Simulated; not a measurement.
# Zn_Al in Al2O3 (R-3c), charge +1

How does the lattice of Al2O3 (R-3c) respond to Zn_Al at charge +1, and which states lie at the filling edge? The model is a cell of 80 host atoms with 1 Al taken out and 1 Zn put in.

Method: plane-wave PAW DFT, PBEsol; relaxation and single points of a defect supercell at fixed charge in a uniform background.

## 1. Starting point

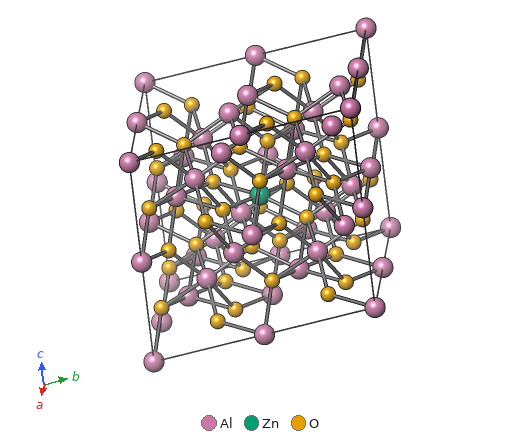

The cell as given, slightly off an axis (aluminium pink, zinc teal, oxygen orange). Bonds to atoms that aren't drawn are left out. Some periodic images of atoms are drawn too.

The cell holds 80 atoms: 31 Al, 1 Zn and 48 O. Cell: a = 10.278 Å, b = 10.278 Å, c = 10.278 Å, α = 55.3°, β = 55.3°, γ = 55.3°. It derives from Al2O3 (space group R-3c). Nearest the centre at fractional (0.426, 0.426, 0.426): Zn2 at 0.00 Å, O49 at 1.86 Å, O20 at 1.86 Å, O26 at 1.86 Å, O47 at 1.97 Å, O25 at 1.97 Å, O18 at 1.97 Å, Al1 at 2.66 Å. The cell carries charge +1.

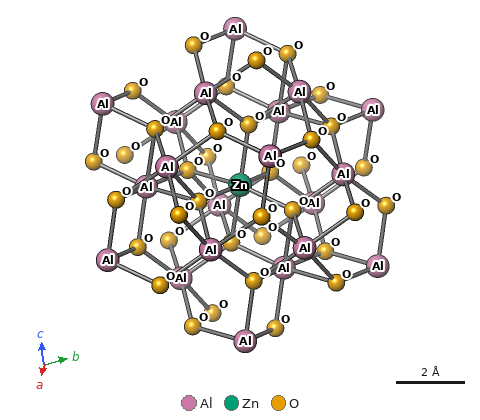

The atoms within 5 Å of the centre.

Coordinates:

```xyz
80
Lattice="4.7733 2.7559 8.6752 -4.7733 2.7559 8.6752 0.0000 -5.5117 8.6752" Properties=species:S:1:pos:R:3 pbc="T T T"
Al    0.0000    0.0000    8.4317
Zn    0.0000    0.0000   11.0876
Al    0.0000    0.0000    1.9253
Al    0.0000    0.0000    4.5811
O     0.9268   -1.3779    5.4220
O     1.6567    0.1137    7.5908
O    -1.6567   -0.1137    5.4220
O     0.7299    1.4916    5.4220
O    -0.7299   -1.4916    7.5908
O    -0.9268    1.3779    7.5908
Al    0.0000   -2.7559   12.7694
Al    0.0000   -2.7559   15.4252
Al    0.0000   -2.7559    6.2629
Al    0.0000   -2.7559    8.9188
O     0.9268   -4.1338    9.7597
O     1.6567   -2.6422   11.9285
O    -1.6567   -2.8696    9.7597
O     0.7299   -1.2642    9.7597
O    -0.7299   -4.2475   11.9285
O    -0.9268   -1.3779   11.9285
Al   -2.3867    1.3779   12.7694
Al   -2.3867    1.3779   15.4252
Al   -2.3867    1.3779    6.2629
Al   -2.3867    1.3779    8.9188
O    -1.4598    0.0000    9.7597
O    -0.7299    1.4916   11.9285
O    -4.0434    1.2642    9.7597
O    -1.6567    2.8696    9.7597
O    -3.1166   -0.1137   11.9285
O    -3.3135    2.7559   11.9285
Al   -2.3867   -1.3779   17.1070
Al   -2.3867   -1.3779   19.7628
Al   -2.3867   -1.3779   10.6005
Al   -2.3867   -1.3779   13.2564
O    -1.4598   -2.7559   14.0973
O    -0.7299   -1.2642   16.2661
O    -4.0434   -1.4916   14.0973
O    -1.6567    0.1137   14.0973
O    -3.1166   -2.8696   16.2661
O    -3.3135    0.0000   16.2661
Al    2.3867    1.3779   12.7694
Al    2.3867    1.3779   15.4252
Al    2.3867    1.3779    6.2629
Al    2.3867    1.3779    8.9188
O     3.3135    0.0000    9.7597
O     4.0434    1.4916   11.9285
O     0.7299    1.2642    9.7597
O     3.1166    2.8696    9.7597
O     1.6567   -0.1137   11.9285
O     1.4598    2.7559   11.9285
Al    2.3867   -1.3779   17.1070
Al    2.3867   -1.3779   19.7628
Al    2.3867   -1.3779   10.6005
Al    2.3867   -1.3779   13.2564
O     3.3135   -2.7559   14.0973
O     4.0434   -1.2642   16.2661
O     0.7299   -1.4916   14.0973
O     3.1166    0.1137   14.0973
O     1.6567   -2.8696   16.2661
O     1.4598    0.0000   16.2661
Al    0.0000    2.7559   17.1070
Al    0.0000    2.7559   19.7628
Al    0.0000    2.7559   10.6005
Al    0.0000    2.7559   13.2564
O     0.9268    1.3779   14.0973
O     1.6567    2.8696   16.2661
O    -1.6567    2.6422   14.0973
O     0.7299    4.2475   14.0973
O    -0.7299    1.2642   16.2661
O    -0.9268    4.1338   16.2661
Al    0.0000    0.0000   21.4446
Al    0.0000    0.0000   24.1004
Al    0.0000    0.0000   14.9382
Al    0.0000    0.0000   17.5940
O     0.9268   -1.3779   18.4349
O     1.6567    0.1137   20.6037
O    -1.6567   -0.1137   18.4349
O     0.7299    1.4916   18.4349
O    -0.7299   -1.4916   20.6037
O    -0.9268    1.3779   20.6037
```

Known beforehand: the electronic dielectric constant, (3.29, 3.29, 3.26), and the static one, (9.66, 9.66, 11.75), from a response run on this crystal (DFPT, PBEsol) at that run's own cell.

The cell's shortest repeat is 9.5 Å.

Spin is on, and the cell's moment is fixed at 2 μB.

## 2. Geometry, PBEsol

Random displacements of about 0.05 Å break the site symmetry at the start, so that the relaxation can reach a distorted minimum if there is one. Forces are taken at one point at (¼, ¼, ¼). The cell holds 1 electron fewer than the neutral one, with a uniform background that keeps it neutral on the whole. The moment is locked at 2 μB to get this spin state; other moments, where tried, are runs of their own.

qp1_M2.relax/input.yaml

```yaml
crystal:
  lattice:
    - [2.38665266, 1.37793456, 4.33762254]
    - [-2.38665266, 1.37793456, 4.33762254]
    - [0.0, -2.75586912, 4.33762254]
  atoms:
    - { symbol: Al, position: [0.6479532, 0.6479532, 0.6479532] }
    - { symbol: Al, position: [0.8520468, 0.8520468, 0.8520468] }
    - { symbol: Al, position: [0.1479532, 0.1479532, 0.1479532] }
    - { symbol: Al, position: [0.3520468, 0.3520468, 0.3520468] }
    - { symbol: O, position: [0.44416831, 0.05583169, 0.75] }
    - { symbol: O, position: [0.94416831, 0.25, 0.55583169] }
    - { symbol: O, position: [0.05583169, 0.75, 0.44416831] }
    - { symbol: O, position: [0.75, 0.44416831, 0.05583169] }
    - { symbol: O, position: [0.25, 0.55583169, 0.94416831] }
    - { symbol: O, position: [0.55583169, 0.94416831, 0.25] }
  supercell: [2, 2, 2]
  defects: [{ substitution: { at: 1, symbol: Zn } }]
total_charge: 1
basis:
  ecutwfc: 420
  xc_grid: 2
hamiltonian:
  xc: pbesol
  pseudopotentials: { kind: paw, paw: { folder: soft_1 }, xc_functional: pbe }
kpoints:
  mp_grid: { grid: [1, 1, 1], shift: [0.25, 0.25, 0.25] }
magnetization:
  spin_polarized: true
  initial_magnetization: 2
  spin_locking: { lock_magnetization: hard }
scf:
  occupations: { method: fixed }
  max_iter: 80
output:
  forces: true
  charged_corrections: { epsilon: [3.29, 3.29, 3.26], static_epsilon: [9.66, 9.66, 11.75] }
relax:
  f_tol: 0.02
  max_steps: 80
  random_displacement: { amplitude: 0.05, seed: 2271 }
checkpoint:
  write: "../qp1_M2.relax.run"
  compress: false
  write_wavefunctions: true
  write_every: 100000
```

Run with:

```bash
$ dft run input.yaml --threads 4 --pin off --max-ram 7536MiB --backend cpu --events-out ev --progress --plain --runs-dir out
```

Numbers of over 12 decimals in the logs are rounded to 6 here.

Output:

```text
[... repeated set-up lines and file paths are left out, and long positions are rounded to six places ...]
Engine: dft, aarch64-unknown-linux-gnu
Pseudopotentials: kind: paw
Pseudopotential: Al, paw, valence charge 3, recommended cutoff 420 eV (normal), soft_1/Al.paw
Pseudopotential: Zn, paw, valence charge 12, recommended cutoff 420 eV (normal), soft_1/Zn.paw
Pseudopotential: O, paw, valence charge 6, recommended cutoff 420 eV (normal), soft_1/O.paw
Functional definition: PBEsol
  exchange = pbesol_x
  correlation = pbesol_c
Crystal: 80 atoms, lattice volume = 684.717 Å³
Basis set: ecut = 420 eV, 13355 PW (Γ), exchange–correlation on 144×144×144 points (8 copies of the dense FFT grid, shifted against one another)
Bands: 277, of which v1, the nominal top of the filled ones, is band 196 counted from 1 (195 counted from 0)
Symmetry: 1 space group operations
k-points: 1
Non-local potential: Al, projectors of the file, l = 0: 2, l = 1: 2, l = 2: 1
Non-local potential: Zn, projectors of the file, l = 0: 2, l = 1: 2, l = 2: 3, l = 3: 1
Non-local potential: O, projectors of the file, l = 0: 2, l = 1: 2, l = 2: 1
PAW form: soft (Blöchl's): semilocal exchange-correlation on the pseudo side does not see the compensation charge
PAW frozen core: Al, regenerated for the run's functional, and the local potential with it (the file was generated under x = pbe(κ = 0.804, μ = 0.219515), c = pbe(β = 0.066725))
PAW frozen core: Zn, regenerated for the run's functional, and the local potential with it (the file was generated under x = pbe(κ = 0.804, μ = 0.219515), c = pbe(β = 0.066725))
PAW frozen core: O, regenerated for the run's functional, and the local potential with it (the file was generated under x = pbe(κ = 0.804, μ = 0.219515), c = pbe(β = 0.066725))
PAW one-centre angular grid: Al, 110 points (default); XC on 64 Gauss nodes
PAW one-centre angular grid: Zn, 590 points (default); XC on 64 Gauss nodes
PAW one-centre angular grid: O, 110 points (default); XC on 64 Gauss nodes
Initial density: superposition of atomic densities (chi_scale 0.1, normalization cell, long waves kept (reshape's long-wave potential 0.41 eV rms))
Starting moments: Σ|m| = 2 μB on 80 of 80 sites
Initial wavefunctions: pseudopotential atomic-orbital guess
Functional: x = pbesol(κ = 0.804, μ = 0.123457), c = pbesol(β = 0.046)
SCF iter   1: F=—  HF=-46616.464152 eV  |F-HF|=—  |Δ(HF+E_count)|=         —  Δρ=6.37e-2 (↑6.37e-2 ↓6.26e-2)  dr2=1.07e2  dr2_m=2.88e-1  M=2.000 μB ∫|m|=2.016 μB  β_m=0.30  ethr=3.10e-3  ⟨swp⟩=6.0  Hψ=1702  notcnv=0  defer=154
preconditioner: auto → Resta (q_TF=auto, 2.486 Å⁻¹)  ε∞=3.4  [insulator: Δε(μ)=0.090 eV  Ē_g=18.288 eV  n_scr=174 (ndim 8)  ℏωp=28.1 eV  f_vac=0.000  ε∞_Penn≈3.4]
spin=Collinear: Resta preconditioning applied to the charge; magnetization (m = ρ↑ − ρ↓) channel mixes plain (no charge-response kernel on spin).
SCF iter   2: F=—  HF=-46593.636455 eV  |F-HF|=—  |Δ(HF+E_count)|=    2.28e1  Δρ=3.20e-2 (↑3.14e-2 ↓3.20e-2)  dr2=2.55e1  dr2_m=4.64e-1  M=2.000 μB ∫|m|=2.065 μB  β_m=0.41  ethr=3.10e-3  ⟨swp⟩=3.0  Hψ=947  notcnv=0  defer=158
SCF iter   3: F=—  HF=-46587.716980 eV  |F-HF|=—  |Δ(HF+E_count)|=    5.92e0  Δρ=2.71e-2 (↑1.56e-2 ↓2.71e-2)  dr2=1.29e1  dr2_m=4.70e-1  M=2.000 μB ∫|m|=2.201 μB  β_m=0.38  ethr=3.10e-3  ⟨swp⟩=2.0  Hψ=791  notcnv=0  defer=158
SCF iter   4: F=—  HF=-46587.043162 eV  |F-HF|=—  |Δ(HF+E_count)|=   6.74e-1  Δρ=2.24e-2 (↑1.00e-2 ↓2.24e-2)  dr2=3.65e0  dr2_m=6.69e-1  M=2.000 μB ∫|m|=2.156 μB  β_m=0.50  ethr=3.10e-3  ⟨swp⟩=2.0  Hψ=579  notcnv=0  defer=157
SCF iter   5: F=—  HF=-46587.008827 eV  |F-HF|=—  |Δ(HF+E_count)|=   3.43e-2  Δρ=1.30e-2 (↑6.56e-3 ↓1.30e-2)  dr2=1.97e0  dr2_m=1.37e-1  M=2.000 μB ∫|m|=2.159 μB  β_m=0.44  ethr=9.30e-4  ⟨swp⟩=2.5  Hψ=703  notcnv=0  defer=158
SCF iter   6: F=—  HF=-46586.691890 eV  |F-HF|=—  |Δ(HF+E_count)|=   3.17e-1  Δρ=6.92e-3 (↑1.76e-3 ↓6.92e-3)  dr2=5.79e-1  dr2_m=6.98e-2  M=2.000 μB ∫|m|=2.176 μB  β_m=0.48  ethr=5.02e-4  ⟨swp⟩=2.5  Hψ=864  notcnv=0  defer=158
SCF iter   7: F=—  HF=-46586.632092 eV  |F-HF|=—  |Δ(HF+E_count)|=   5.98e-2  Δρ=4.31e-3 (↑8.21e-4 ↓4.31e-3)  dr2=2.35e-1  dr2_m=2.90e-2  M=2.000 μB ∫|m|=2.173 μB  β_m=0.50  ethr=1.48e-4  ⟨swp⟩=2.0  Hψ=405  notcnv=0  defer=158
SCF iter   8: F=—  HF=-46586.608244 eV  |F-HF|=—  |Δ(HF+E_count)|=   2.38e-2  Δρ=2.23e-3 (↑5.05e-4 ↓2.23e-3)  dr2=6.35e-2  dr2_m=9.49e-3  M=2.000 μB ∫|m|=2.165 μB  β_m=0.63  ethr=5.99e-5  ⟨swp⟩=2.0  Hψ=408  notcnv=0  defer=158
SCF iter   9: F=—  HF=-46586.602794 eV  |F-HF|=—  |Δ(HF+E_count)|=   5.45e-3  Δρ=1.20e-3 (↑4.44e-4 ↓1.20e-3)  dr2=1.53e-2  dr2_m=1.84e-3  M=2.000 μB ∫|m|=2.156 μB  β_m=0.61  ethr=1.62e-5  ⟨swp⟩=2.5  Hψ=636  notcnv=0  defer=158
SCF iter  10: F=—  HF=-46586.602479 eV  |F-HF|=—  |Δ(HF+E_count)|=   3.14e-4  Δρ=1.19e-3 (↑2.42e-4 ↓1.19e-3)  dr2=1.72e-2  dr2_m=1.79e-3  M=2.000 μB ∫|m|=2.157 μB  β_m=0.56  ethr=3.91e-6  ⟨swp⟩=2.5  Hψ=791  notcnv=0  defer=158
SCF iter  11: F=—  HF=-46586.601227 eV  |F-HF|=—  |Δ(HF+E_count)|=   1.25e-3  Δρ=4.03e-4 (↑7.88e-5 ↓4.03e-4)  dr2=1.61e-3  dr2_m=2.39e-4  M=2.000 μB ∫|m|=2.159 μB  β_m=0.48  ethr=3.91e-6  ⟨swp⟩=2.0  Hψ=409  notcnv=0  defer=158
SCF iter  12: F=—  HF=-46586.601658 eV  |F-HF|=—  |Δ(HF+E_count)|=   4.31e-4  Δρ=2.69e-4 (↑3.93e-5 ↓2.69e-4)  dr2=7.42e-4  dr2_m=1.08e-4  M=2.000 μB ∫|m|=2.159 μB  β_m=0.48  ethr=4.11e-7  ⟨swp⟩=2.0  Hψ=648  notcnv=0  defer=156
SCF iter  13: F=—  HF=-46586.601600 eV  |F-HF|=—  |Δ(HF+E_count)|=   5.81e-5  Δρ=6.47e-5 (↑2.32e-5 ↓6.47e-5)  dr2=5.60e-5  dr2_m=5.42e-6  M=2.000 μB ∫|m|=2.159 μB  β_m=0.57  ethr=1.89e-7  ⟨swp⟩=2.0  Hψ=552  notcnv=0  defer=156
SCF iter  14: F=—  HF=-46586.601599 eV  |F-HF|=—  |Δ(HF+E_count)|=   9.89e-7  Δρ=4.65e-5 (↑1.27e-5 ↓4.65e-5)  dr2=2.20e-5  dr2_m=3.07e-6  M=2.000 μB ∫|m|=2.159 μB  β_m=0.51  ethr=1.43e-8  ⟨swp⟩=2.0  Hψ=592  notcnv=0  defer=156
SCF iter  15: F=—  HF=-46586.601598 eV  |F-HF|=—  |Δ(HF+E_count)|=   1.02e-6  Δρ=2.45e-5 (↑5.67e-6 ↓2.45e-5)  dr2=6.43e-6  dr2_m=9.11e-7  M=2.000 μB ∫|m|=2.159 μB  β_m=0.52  ethr=2.55e-9  ⟨swp⟩=3.0  Hψ=1246  notcnv=0
SCF iter  16: F=-46586.601598 eV  HF=-46586.601598 eV  |F-HF|=1.29e-7  |Δ(HF+E_count)|=   4.63e-7  Δρ=4.27e-6 (↑1.94e-6 ↓4.27e-6)  dr2=2.08e-7  dr2_m=1.75e-8  M=2.000 μB ∫|m|=2.159 μB  ethr=1.64e-9  ⟨swp⟩=2.5  Hψ=962  notcnv=0
SCF 1 converged in 16 iterations: F = -46586.601598 eV  dr2 = 2.08e-7
  greatest PAW one-centre occupation: 0.997 electrons in one spin orbital (limit 2), on the Zn atom at site 1 (counted from 0), in its partial waves of l = 2
[...]
relax step   3: F+E_penalty+E_count = -46588.84924897 eV  Δ(F+E_penalty+E_count) = -8.958e-1 eV  max|allowed force component| = 2.809e-1 eV/Å  Δτ_max = 0.0837 Å  (8 SCF iters, dr2 threshold 1.00e-4 eV, accepted)
relax step   4: F+E_penalty+E_count = -46588.87624018 eV  Δ(F+E_penalty+E_count) = -2.699e-2 eV  max|allowed force component| = 6.720e-2 eV/Å  Δτ_max = 0.0242 Å  (7 SCF iters, dr2 threshold 4.93e-6 eV, accepted)
relax step   5: F+E_penalty+E_count = -46588.87759297 eV  Δ(F+E_penalty+E_count) = -1.353e-3 eV  max|allowed force component| = 6.289e-2 eV/Å  Δτ_max = 0.0087 Å  (10 SCF iters, accepted)
SCF iter   1: F=—  HF=-46588.877613 eV  |F-HF|=—  |Δ(HF+E_count)|=         —  Δρ=2.26e-4 (↑1.78e-4 ↓2.26e-4)  dr2=8.49e-4  dr2_m=9.65e-5  M=2.000 μB ∫|m|=2.176 μB  β_m=0.30  ethr=1.99e-6  ⟨swp⟩=4.5  Hψ=1084  notcnv=0  defer=158
SCF iter   2: F=—  HF=-46588.877518 eV  |F-HF|=—  |Δ(HF+E_count)|=   9.43e-5  Δρ=1.30e-4 (↑1.30e-4 ↓9.18e-5)  dr2=1.74e-4  dr2_m=1.89e-5  M=2.000 μB ∫|m|=2.176 μB  β_m=0.32  ethr=2.16e-7  ⟨swp⟩=1.5  Hψ=571  notcnv=0  defer=157
SCF iter   3: F=—  HF=-46588.877494 eV  |F-HF|=—  |Δ(HF+E_count)|=   2.48e-5  Δρ=8.66e-5 (↑8.66e-5 ↓5.68e-5)  dr2=8.00e-5  dr2_m=9.99e-6  M=2.000 μB ∫|m|=2.176 μB  β_m=0.47  ethr=4.45e-8  ⟨swp⟩=2.0  Hψ=546  notcnv=0  defer=153
SCF iter   4: F=—  HF=-46588.877936 eV  |F-HF|=—  |Δ(HF+E_count)|=   4.42e-4  Δρ=1.55e-5 (↑9.28e-6 ↓1.55e-5)  dr2=3.04e-6  dr2_m=2.66e-7  M=2.000 μB ∫|m|=2.176 μB  β_m=0.48  ethr=2.04e-8  ⟨swp⟩=2.0  Hψ=695  notcnv=0  defer=153
SCF iter   5: F=—  HF=-46588.877936 eV  |F-HF|=—  |Δ(HF+E_count)|=   1.34e-7  Δρ=9.53e-6 (↑5.29e-6 ↓9.53e-6)  dr2=1.12e-6  dr2_m=8.57e-8  M=2.000 μB ∫|m|=2.176 μB  β_m=0.51  ethr=7.74e-10  ⟨swp⟩=2.0  Hψ=696  notcnv=0  defer=153
SCF iter   6: F=—  HF=-46588.877936 eV  |F-HF|=—  |Δ(HF+E_count)|=   6.78e-8  Δρ=3.42e-6 (↑2.43e-6 ↓3.42e-6)  dr2=2.48e-7  dr2_m=8.14e-9  M=2.000 μB ∫|m|=2.176 μB  β_m=0.51  ethr=2.86e-10  ⟨swp⟩=2.0  Hψ=618  notcnv=0  defer=153
iter 7 did not close the SCF: its close was put off for a magnetic moment that had not settled (scf_convergence_deferred on its scf_iter line)
SCF iter   7: F=-46588.877936 eV  HF=-46588.877936 eV  |F-HF|=2.01e-8  |Δ(HF+E_count)|=   2.21e-8  Δρ=1.79e-6 (↑8.60e-7 ↓1.79e-6)  dr2=3.40e-8  dr2_m=5.11e-9  M=2.000 μB ∫|m|=2.176 μB  β_m=0.60  ethr=2.55e-11  ⟨swp⟩=3.0  Hψ=1276  notcnv=0
iter 8 did not close the SCF: its close was put off for a magnetic moment that had not settled (scf_convergence_deferred on its scf_iter line)
SCF iter   8: F=-46588.877936 eV  HF=-46588.877936 eV  |F-HF|=2.25e-8  |Δ(HF+E_count)|=  3.78e-10  Δρ=1.61e-6 (↑5.52e-7 ↓1.61e-6)  dr2=2.80e-8  dr2_m=3.07e-9  M=2.000 μB ∫|m|=2.176 μB  β_m=0.52  ethr=8.68e-12  ⟨swp⟩=1.0  Hψ=1282  notcnv=0
SCF iter   9: F=-46588.877936 eV  HF=-46588.877936 eV  |F-HF|=8.15e-10  |Δ(HF+E_count)|=   2.82e-9  Δρ=3.65e-7 (↑1.88e-7 ↓3.65e-7)  dr2=1.55e-9  dr2_m=2.02e-10  M=2.000 μB ∫|m|=2.176 μB  ethr=7.14e-12  ⟨swp⟩=2.0  Hψ=1175  notcnv=0
SCF 6 converged in 9 iterations: F = -46588.877936 eV  dr2 = 1.55e-9
relax step   6: F+E_penalty+E_count = -46588.87793584 eV  Δ(F+E_penalty+E_count) = -3.429e-4 eV  max|allowed force component| = 9.876e-3 eV/Å  Δτ_max = 0.0045 Å  (9 SCF iters, accepted)
NSCF: frozen V_eff on 1 k-points
the band table was solved once a step of the walk had ended and its energy, with any forces and stress, was formed, with the checks that follow a solve (2850 applications of the Hamiltonian). They found nothing against the state; [...]
SCF converged after 9 iterations
Stability checked in part: among states of this total moment the steps that led to this state did not find it unstable. No probe was made; neither looks for a lower state of another moment (fixed_total_moment; see scf.lower_state_search)
Magnetization: 2.0000 μB (197.0000 up, 195.0000 down)
Absolute magnetization: 2.1789 μB (∫|ρ↑−ρ↓|, with the PAW one-centre terms)
Spin contamination: 0.0027 ħ² per cell (⟨S²⟩ above its minimum at these occupations)
Per-site moments (μB) at R_I (Å): [(-0.0012195, 0.766691), (0.219807, 0.798814), (-0.000235206, 0.767494), [... 77 left out ...]
Free energy (F): -46588.877936 eV
Harris-Foulkes:  -46588.877936 eV  (|F-HF|=8.15e-10)
Internal energy: -46588.877936 eV  (E = F + TS)
E sigma→0 (E₀):  -46588.877936 eV
Fermi energy:    7.513553 (↑ 7.495421, ↓ 7.513553) eV
--- Per-component energies (eV) ---
  E_band       = 479.681365
  E_kinetic    = 9191.868183
  E_local      = -17905.859446  (includes V_loc(G=0)·N_el)
  E_nonlocal   = 3636.041984
  E_hartree    = 6804.804229
  E_xc         = -4707.361514
  E_vxc        = -5419.458220  (∫ρ·V_xc dr)
  E_paw        = -23576.079065  (= ΣΔE_a)
  E_vpaw       = -2632.557015  (= ΣTr[D̂ρ^β])
  E_aug_tail   = 0.037696  (compensation charges beyond the density's cutoff)
  E_ewald      = -20035.414489
  E_core_change = 3.084487  (= ΣΔE_core)
  E_smearing   = -0.000000  (= −TS)
  E_closure    = -0.000000  (closes the sum)
  E_deformation_potential = 18.537946  (in the stress; not in F)
  Σ components = -46588.877936   (vs F -46588.877936, Δ=0.00e0)
--- Forces (eV/Å), atoms counted from 1 ---
  atom   1  Al     0.00060849    -0.00086214     0.00987617
  atom   2  Zn     0.00160354     0.00021938    -0.00448641
  [... 15 atoms left out ...]
  atom  18  O      0.00053686     0.00312160     0.00170983
  [... 1 atom left out ...]
  atom  20  O      0.00023162    -0.00010949    -0.00055653
  [... 4 atoms left out ...]
  atom  25  O      0.00006597    -0.00165639    -0.00038679
  atom  26  O     -0.00154749    -0.00163287    -0.00077485
  [... 20 atoms left out ...]
  atom  47  O     -0.00285802    -0.00044328     0.00071365
  [... 1 atom left out ...]
  atom  49  O      0.00016756     0.00057537     0.00138737
  [... 3 atoms left out ...]
  atom  53  Al    -0.00367454     0.00454050     0.00102814
  [... 9 atoms left out ...]
  atom  63  Al    -0.00078416    -0.00425506    -0.00137148
  [... 17 atoms left out ...]
  max |Σ_I F_I| component: 6.39e-6 eV/Å
--- Charged-cell corrections in eV (Makov–Payne, q = +1.000 e, ε = [9.660, 9.660, 11.750]) ---
  F (periodic)     = -46588.877936  (uncorrected; the corrections below are reported, never added to it)
  E_corr1          = +0.228800  (monopole, q²α_M/2ε̄L, of the cell on which ε is isotropic)
  F Makov-Payne    = -46588.649136  (F + E_corr1; no measured alignment; for a localised charge, not one spread in a band: unchecked)
  no potential alignment in this run, which stands beside a crystal: run the host's input off dft write-host-input, and read the two finished runs by dft place-levels (neither reads a slab, a wire or a sheet, whose cell leaves a vacuum)
--- Band table (eV) ---
  k-point 0 ↑: bands = ["-11.5418", "-11.0263", "-10.6224", "-10.5864", [... 269 left out ...] "20.6305", "20.6905", "20.7074", "20.7792"]
  k-point 0 ↓: bands = ["-11.4909", "-10.9718", "-10.5414", "-10.5101", [... 269 left out ...] "20.6529", "20.7135", "20.7224", "20.7897"]
--- Relaxed structure (6 steps of the walk, 6 accepted, 0 SCFs on fresh bases) ---
  F+E_penalty+E_count = -46588.87793584 eV   max|allowed force component| = 9.876e-3 eV/Å
  atoms:
    - { symbol: Al, position: [0.323654, 0.323030, 0.323113] }
    - { symbol: Zn, position: [0.428106, 0.427484, 0.427558] }
    [... 15 atoms left out ...]
    - { symbol: O, position: [0.376434, 0.213390, 0.527687] }
    [... 1 atom left out ...]
    - { symbol: O, position: [0.268056, 0.472773, 0.635413] }
    [... 4 atoms left out ...]
    - { symbol: O, position: [0.214080, 0.527572, 0.375893] }
    - { symbol: O, position: [0.473440, 0.635332, 0.267484] }
    [... 20 atoms left out ...]
    - { symbol: O, position: [0.528231, 0.375801, 0.213503] }
    [... 1 atom left out ...]
    - { symbol: O, position: [0.635950, 0.267403, 0.472862] }
    [... 3 atoms left out ...]
    - { symbol: Al, position: [0.575887, 0.071112, 0.575102] }
    [... 9 atoms left out ...]
    - { symbol: Al, position: [0.575646, 0.575262, 0.071226] }
    [... 17 atoms left out ...]
```

The job ended after 1.8 min (4 threads of Arm Neoverse V2, shared host; peak memory 2.3 GiB).

(Continued in part 2 of 2.)

[Logs are printed without paths, hosts, clocks, repeated set-up lines and the standing remarks that a program may print on its own settings, such as how far it seeks lower states.]

[Hosts, paths, dates, database ids (printed as entryN), source tags and the programs' standing remarks are cut or masked in the printed files.]

[A defect's name tells the site on which it was built; relaxed atoms can leave that site.]

[For some hosts the program warned that the k-mesh of the response run may be too coarse for force constants and the static dielectric constant; such warnings are not shown here.]
